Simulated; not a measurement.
# Formation energy of V_S(1) in SrAl₂S₄

An S vacancy (V_S(1)) in SrAl₂S₄ (Cccm), in a supercell of 56 atoms, by PBEsol. The number in brackets tells inequivalent sites apart, in the order of the run's input. Formation energies are given with chemical potentials of the pure elements. For S this is the S-rich limit, where the defect costs the most; other conditions shift all charge states alike. The solid line is the lowest formation energy, dotted lines continue each charge state, and the slope is the charge.

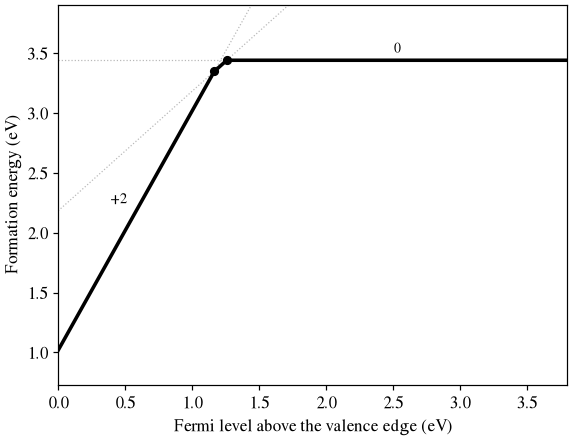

As the Fermi level rises through the gap, the lowest state goes +2 → +1 → 0. The transition levels are ε(+2/+1) = 1.16 eV and ε(+1/0) = 1.26 eV, counted from the valence edge. The range of +1 is narrower than the shift that the finite-size corrections give these levels, so it is uncertain.

Charge states from +2 to 0 were run. The corrections for finite cell size reach 0.44 eV. PBEsol gives a gap of 3.80 eV, probably less than the measured one, and it can misplace deep levels by an eV or more. Whether SrAl₂S₄ takes this structure at room conditions isn't tested here.

Unless a measurement is named, the values are calculated.

Wall times in the study that this comes from, which may hold more runs than are used here, all on 4 threads of Arm Neoverse V2, shared host:

| run | level | formula | atoms | charge | k-mesh | cutoff | runs | wall time |
| --- | --- | --- | --- | --- | --- | --- | --- | --- |
| relaxation of atoms | PBEsol | Sr8Al16S31 | 55 | 0 | 1×1×1 | 420 eV | 1 | 38 s |
| relaxation of atoms | PBEsol, spin-polarised | Sr8Al16S31 | 55 | +1 | 1×1×1 | 420 eV | 1 | 2.2 min |
| relaxation of atoms | PBEsol | Sr8Al16S31 | 55 | +2 | 1×1×1 | 420 eV | 1 | 56 s |
| relaxation of atoms | PBEsol | SrAl2S4 | 28 | 0 | 1×1×2 | 420 eV | 1 | 5.8 s |
| SCF, from a saved state | PBEsol | Sr8Al16S31 | 55 | 0 | 1×1×1 | 420 eV | 3 | 5.4 to 9.6 s each |
| SCF and fields at the nuclei, from a saved state | PBEsol, spin-polarised | Sr8Al16S31 | 55 | +1 | 1×1×1 | 420 eV | 1 | 14 s |
| SCF, from a saved state | PBEsol | Sr8Al16S31 | 55 | +2 | 1×1×1 | 420 eV | 1 | 5.3 s |
| SCF | PBEsol | SrAl2S4 | 28 | 0 | 1×1×2 | 420 eV | 1 | 4 s |
| SCF and bands | PBEsol | SrAl2S4 | 14 | 0 | 6×6×3 | 420 eV | 1 | 44 s |
| place-levels (post-processing) | PBEsol | Sr8Al16S31 | 55 | 0 | – | – | 1 | 0.25 s |

Each time is that of one step. Some steps read the files of earlier runs, which need not all be listed here.
